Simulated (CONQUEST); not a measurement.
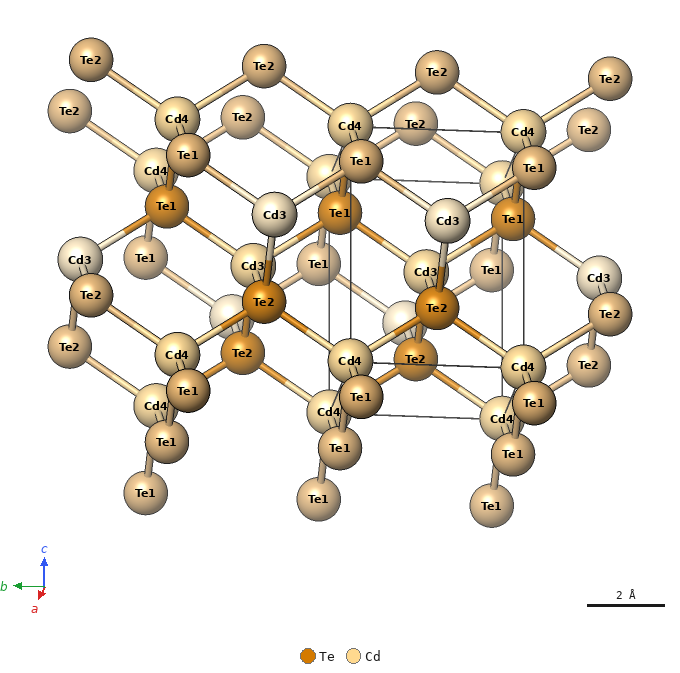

Fig. 1: The structure as given in the input (ball-and-stick view of the cell of the calculation, repeated 1 × 2 × 1, seen at an oblique angle; neighbours outside the cell are drawn fainter; atoms are numbered from 1 in the order of the input). Near neighbours in the crystal (not all of them lie inside the picture): Te has 4 Cd at 2.73 to 2.83 Å; Cd has 4 Te at 2.73 to 2.83 Å.

**Single-point calculation, with input and output: CdTe**

The run: single-point calculation of CdTe (4 atoms in the cell). Method and program: Kohn-Sham DFT of a periodic cell, PBE, PseudoDojo NC PBE, no spin polarisation (CONQUEST 1.3).

The structure derives from an entry of the Crystallography Open Database. It belongs to a series of runs on one base structure; here: atoms moved at random by about 0.05 A.

## The input
```
IO.Title CdTe
IO.Coordinates coords.dat
IO.FractionalAtomicCoords T
IO.Iprint 2
IO.Iprint_init 1
General.NumberOfSpecies 2
General.PseudopotentialType hamann
AtomMove.TypeOfRun static
AtomMove.FullStress T
Grid.GridCutoff 100
DM.SolutionMethod diagon
Diag.MPMesh T
Diag.GammaCentred T
Diag.MPMeshX 6
Diag.MPMeshY 6
Diag.MPMeshZ 4
Diag.kT 0.00183747
minE.SCTolerance 1e-6
SC.MaxIters 100
IO.AtomChargeOutput T
%block ChemicalSpeciesLabel
1 127.600 Te
2 112.410 Cd
%endblock
```

Command:
```bash
Conquest
```

## Log
```
Simulation cell dimensions:     8.5653 a0 x     8.5653 a0 x    12.1131 a0

      Atomic coordinates (a0)
         Atom         X         Y         Z  Species
            1    4.2235    0.0083    8.9884        1
            2    8.5062    4.2910    2.9318        1
            3    4.2463    4.2962    6.0973        2
            4    8.5289    0.0136    0.0407        2

         Monkhorst-Pack mesh:   6 x   6 x   4 gamma-centred
        This calculation includes non-local pseudopotentials,
         with a maximum core radius of      6.95226475

    Job title: CdTe
    Job to be run: static calculation

    Ground state search:
      Support functions represented with PAO basis
      1:1 PAO to SF mapping
      Non-spin-polarised electrons
      Solving for the K matrix using diagonalisation
      Using Fermi-Dirac smearing

    Integration grid size:     40 x   40 x   60

    Integration grid spacing:  0.214 a0 x 0.214 a0 x 0.202 a0

    Number of species:  2
    --------------------------------------------------------
    |   #  mass (au)  Charge (e)  SF Rad (a0)  NSF  Label  |
    --------------------------------------------------------
    |   1    127.600      16.000        7.280   18  Te     |
    |   2    112.410      20.000        7.066   19  Cd     |
    --------------------------------------------------------
          SCF tolerance:                 0.00000100
          SCF iterations:               100

    The functional used will be GGA PBE96

           radial cut-off to be used is taken to be max PAO cut-off radius for this species:    6.952265

           greatest ang. mom. for making density from PAOs:  2

           radial cut-off to be used is taken to be max PAO cut-off radius for this species:    6.684721

           greatest ang. mom. for making density from PAOs:  2
    Minimum blocs/proc is     1500. Maximum blocs/proc is     1500
    set_atom_dens: In set_atomic_density, electrons :      72.000000000000
 matrix_size & matrix_size_padH =           74          74

    Screened ion int: energy:    -446.599816208316 Ha

    new_SC_potl: Starting.  Tolerance:  0.10000E-05

    PulayMixSC: Starting Pulay mixing, A_up =  0.500 A_dn =  0.500
    PulayMixSC: Spin non-polarised calculation.
          Harris-Foulkes Energy            :      -560.421322093684125 Ha
          (TS=0 as O(N) or entropic contribution is negligible)
          DFT Total Energy                 :      -560.374052208229386 Ha
          Total number of electrons        :        72.000000000000895
    PulayMixSC: Pulay iteration     1 residual:              0.11187E-02
          Harris-Foulkes Energy            :      -560.400343676454440 Ha
          GroundState Energy (E-(1/2)TS)   :      -560.400343687894633 Ha
          Free Energy (E-TS)               :      -560.400343699334826 Ha
          DFT Total Energy                 :      -560.398940023811633 Ha
          Total number of electrons        :        72.000037162747049
    PulayMixSC: Pulay iteration     2 residual:              0.43860E-03
          Harris-Foulkes Energy            :      -560.399630335467691 Ha
          GroundState Energy (E-(1/2)TS)   :      -560.399630350755729 Ha
          Free Energy (E-TS)               :      -560.399630366043766 Ha
          DFT Total Energy                 :      -560.399536707677953 Ha
          Total number of electrons        :        72.000053374401290
    PulayMixSC: Pulay iteration     3 residual:              0.19922E-03
          Harris-Foulkes Energy            :      -560.399562192164694 Ha
          GroundState Energy (E-(1/2)TS)   :      -560.399562203170035 Ha
          Free Energy (E-TS)               :      -560.399562214175376 Ha
          DFT Total Energy                 :      -560.399560617670659 Ha
          Total number of electrons        :        72.000074774279028
    PulayMixSC: Pulay iteration     4 residual:              0.20308E-04
          Harris-Foulkes Energy            :      -560.399561004447833 Ha
          GroundState Energy (E-(1/2)TS)   :      -560.399561015428617 Ha
          Free Energy (E-TS)               :      -560.399561026409287 Ha
          DFT Total Energy                 :      -560.399560975676422 Ha
          Total number of electrons        :        72.000073855829555
    PulayMixSC: Pulay iteration     5 residual:              0.41072E-05
          Harris-Foulkes Energy            :      -560.399560989128531 Ha
          GroundState Energy (E-(1/2)TS)   :      -560.399561000082485 Ha
          Free Energy (E-TS)               :      -560.399561011036440 Ha
          DFT Total Energy                 :      -560.399560988025087 Ha
          Total number of electrons        :        72.000073585858814
    PulayMixSC: Pulay iteration     6 residual:              0.34310E-06
    PulayMixSC: Reached SCF tolerance of  0.34310E-06 after      6 iterations
      | Number of electrons      =        72.000074
      |* band energy as 2Tr[K.H] =       -90.409441044027744 Ha
      |  screened ion-ion energy =      -446.599816208315815 Ha
      |  Ha correction           =         2.023151092204486 Ha
      |  XC correction           =       -25.413459368872314 Ha
      | GS Energy as E-(1/2)TS   =      -560.399561000082485 Ha
      | Free Energy as E-TS      =      -560.399561011036440 Ha
      |* Harris-Foulkes energy   =      -560.399560989128531 Ha
      |* DFT total energy        =      -560.399560988025087 Ha
      |  estimated accuracy      =        -0.000000001103444 Ha

    force: Forces on atoms (Ha/a0)
    force:  Atom   X              Y              Z
    force:     1   0.0016770604   0.0002524753   0.0082299942
    force:     2   0.0016770604   0.0002524753   0.0082299942
    force:     3  -0.0024379764   0.0002793987  -0.0079477466
    force:     4  -0.0024379764   0.0002793987  -0.0079477466

    force: Maximum force :        0.00822999(Ha/a0) on atom         2 in z direction
    force: Force Residual:        0.00836055 Ha/a0
    force: Total stress:         -3.45568034     0.00070591     0.18669475 GPa
                             0.00070591    -6.63383036    -0.05611972
                             0.18669475    -0.05611972    -4.89813103
    force: Average pressure:      4.99588057 GPa

    force: Finished force
    get_E_and_F: Change in energy during last step of electronic optimisation:  0.15319E-07

    BIBLIOGRAPHY: Please consider citing the following references in the conquest.bib file

    CONQUEST:         Bowler2002pt, Miyazaki2004, Nakata2020
    Basis:            Bowler2019
    DM:               Bowler:2006xr
    Pseudopotentials: Hamann2013, Bowler2019
    XC functional:    Perdew1996
```

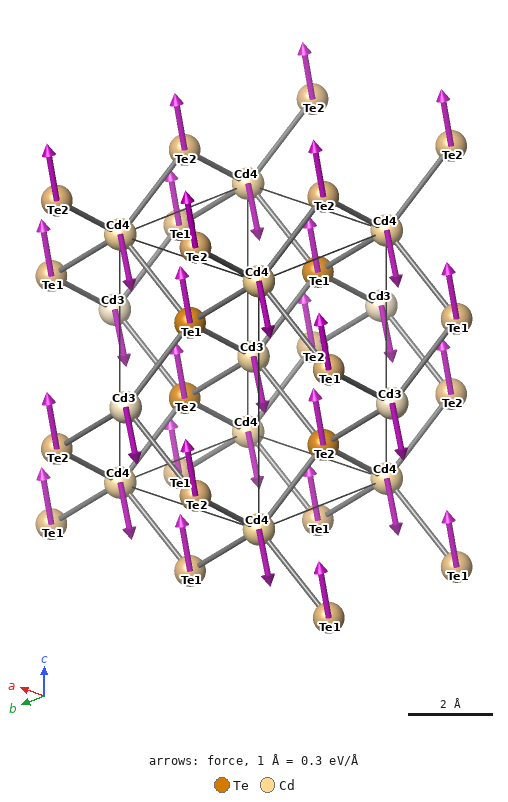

Fig. 2: Forces on the atoms as pink arrows (ball-and-stick view of the cell of the calculation, seen at an oblique angle; neighbours outside the cell are drawn fainter; atoms are numbered from 1 in the order of the input). The largest act on Te1, Te2 (0.43 eV/Å); Cd3, Cd4 (0.43 eV/Å). The geometry is not a stationary point of this energy.

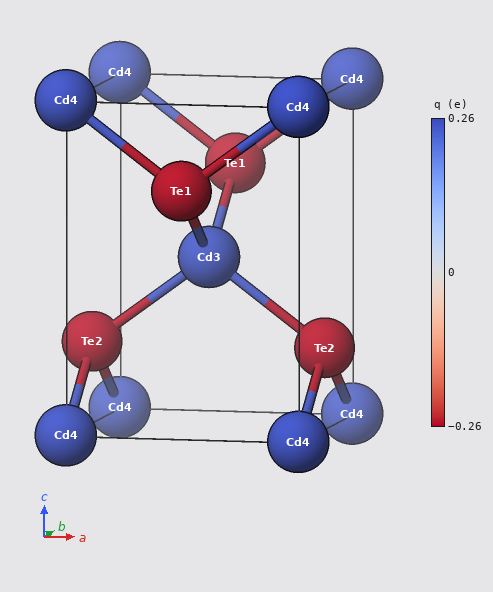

Fig. 3: Mulliken charges, as the colour of each atom (ball-and-stick view of the cell of the calculation, seen slightly off an axis; atoms are numbered from 1 in the order of the input). By element: Te −0.25 and Cd +0.25 e.

## Results in brief

| quantity | value |
| --- | --- |
| outcome | converged |
| space group (tolerance 0.01 Å) | Cm (8) |
| electrons treated | 72 |
| free energy | −15249.2489 eV |
| Fermi energy | −3.981 eV |
| gap on the k-point mesh | 1.02 eV |
| pressure | 5.00 GPa |
| largest force (length of the vector) | 0.432 eV/Å |
| hardware | 1 thread of Intel Xeon (Emerald Rapids), 12 GiB of memory available, shared host |
| wall time | 29 s |
| peak memory | 0.53 GiB |
